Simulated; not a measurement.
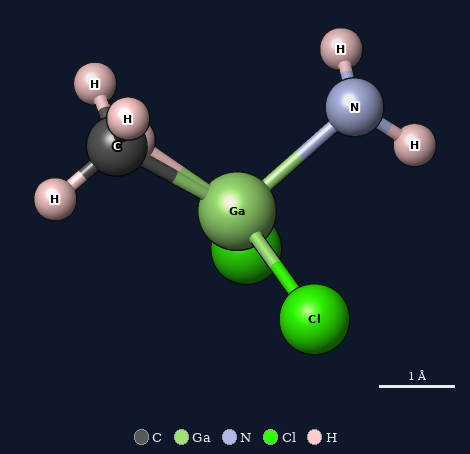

Figure 1. The structure as given in the input (ball-and-stick view, seen at a tilt). Sticks mark near contacts. Bond lengths as drawn: Cl–Ga 2.19 Å, C–Ga 1.96 Å, C–H 0.30 to 1.09 Å, Ga–H 1.75 Å, Ga–N 2.10 Å and H–N 1.01 to 1.02 Å.

## CH6Cl2GaN: single-point calculation

The run: single-point calculation of CH6Cl2GaN. Method and program: RKS wB97X-V/aug-cc-pVDZ.

Some settings of this run were made unusual or wrong on purpose. The geometry comes from this level: PBE0-D4/def2-TZVP.

Input
```yaml
crystal:
  periodic: [false, false, false]
  atoms:
    - {symbol: C, position_ang: [-1.648766, 0.261655, 0.572142]}
    - {symbol: Ga, position_ang: [-0.051103, 0.569210, -0.514756]}
    - {symbol: N, position_ang: [1.439146, -0.803918, 0.046104]}
    - {symbol: Cl, position_ang: [-0.073402, -0.000604, -2.625866]}
    - {symbol: Cl, position_ang: [1.161071, 2.351374, -0.144903]}
    - {symbol: H, position_ang: [-2.425817, 0.973831, 0.290129]}
    - {symbol: H, position_ang: [-2.039166, -0.745430, 0.414408]}
    - {symbol: H, position_ang: [-1.431024, 0.400816, 1.632700]}
    - {symbol: H, position_ang: [2.236261, -0.602562, -0.550066]}
    - {symbol: H, position_ang: [1.732593, -0.693031, 1.010894]}
    - {symbol: H, position_ang: [-1.348766, 0.261655, 0.622142]}
basis:
  gaussian: {orbitals: aug-cc-pVDZ, point_charges: [{charge: 1.00, position_ang: [6.197, 0.806, -0.473]}]}
hamiltonian: {xc: {name: wB97X-V}}
output: {forces: true}
```

Machine: 4 threads of Arm Neoverse V1, 23 GiB of memory available, shared host.

Command:
```bash
dft run in.yaml --threads 4 --pin off --events-out ev --progress --plain --max-ram 11315MiB
```

The program's output
```
Functional definition: wB97X-V
  name "wB97X-V"
  cite "Mardirossian & Head-Gordon, Phys. Chem. Chem. Phys. 16, 9904 (2014) doi:10.1039/C3CP54374A"
  cite "Becke, J. Chem. Phys. 107, 8554 (1997) doi:10.1063/1.475007"
  cite "Vydrov & Van Voorhis, J. Chem. Phys. 133, 244103 (2010) doi:10.1063/1.3521275"
  parameter omega = 0.3/bohr
  parameter cx = 0.167
  parameter cx1 = 0.603
  parameter cx2 = 1.194
  parameter css0 = 0.556
  parameter css1 = -0.257
  parameter cos0 = 1.219
  parameter cos1 = -1.850
  parameter b = 6.0
  parameter c = 0.01
  exchange = spin_sum(e_x_unif_sr(omega)*poly(b97_u_x, 1 - cx, cx1, cx2)) + cx*exact_x_sr(omega) + exact_x_lr(omega)
  correlation = spin_sum(e_c_pw_same_spin*poly(b97_u_same, css0, css1))
      + integral(e_c_pw_opposite_spin*poly(b97_u_opposite, cos0, cos1)) + vv10(b, c)
1903 factors; integrals over basis functions are off by at most 9.2e-4 eV
665 factors; integrals over basis functions are off by at most 1.5e-5 eV
mean field evaluation 1: about -79931.1664 eV, gradient 9.1e1 eV
mean field evaluation 2: about -79934.1706 eV, gradient 7.9e1 eV
mean field evaluation 4: about -79947.5193 eV, gradient 4.1e0 eV
mean field evaluation 8: about -79947.5775 eV, gradient 2.4e-1 eV
mean field evaluation 16: about -79947.5778 eV, gradient 2.1e-4 eV
mean field -79947.57776262 eV, -2938.0192923618 hartree, gradient 2.9e-5 eV, S^2 0.000000; 0 other end points of the search recorded, 0 dependent functions left out
the calculation of the forces begins
reference -79947.57775861 eV, -2938.0192922144 hartree; 42, 42 occupied and 148, 148 virtual orbitals, 1903 factors
Total energy: -79947.57775861 eV, -2938.0192922144 hartree
Atom 0 at    -1.648766     0.261655     0.572142 Å, force  -609.936431    -1.845071   -94.823837 eV/Å
Atom 1 at    -0.051103     0.569210    -0.514756 Å, force     4.810567    -1.884126    -1.739135 eV/Å
Atom 2 at     1.439146    -0.803918     0.046104 Å, force    -2.518922     0.729742     0.047356 eV/Å
Atom 3 at    -0.073402    -0.000604    -2.625866 Å, force    -0.679687     0.373612     0.304013 eV/Å
Atom 4 at     1.161071     2.351374    -0.144903 Å, force    -0.661827     0.659532     0.193247 eV/Å
Atom 5 at    -2.425817     0.973831     0.290129 Å, force     1.770027    -0.505596     0.200286 eV/Å
Atom 6 at    -2.039166    -0.745430     0.414408 Å, force     0.483688     0.976852     0.198956 eV/Å
Atom 7 at    -1.431024     0.400816     1.632700 Å, force    -1.957155    -0.237170     0.034847 eV/Å
Atom 8 at     2.236261    -0.602562    -0.550066 Å, force    -0.059070     0.196308    -0.134857 eV/Å
Atom 9 at     1.732593    -0.693031     1.010894 Å, force     0.198688     0.101955     0.183716 eV/Å
Atom 10 at    -1.348766     0.261655     0.622142 Å, force   608.666934     1.423983    95.551229 eV/Å
Dipole moment:    -1.566088     0.011282     0.949607 e Å
```

What the run reported

```csv
quantity,value
outcome,converged
total energy,−79947.5778 eV
SCF solution under orbital rotations,stable
largest force (length of the vector),617.266 eV/Å
dipole moment,8.80 D
wall time,16 s (CPU time 61 s)
peak memory,1 GiB
```

What went wrong

The input was spoiled on purpose: two atoms are placed far too close. The program still converged, but the numbers can't be taken as results for the intended system.
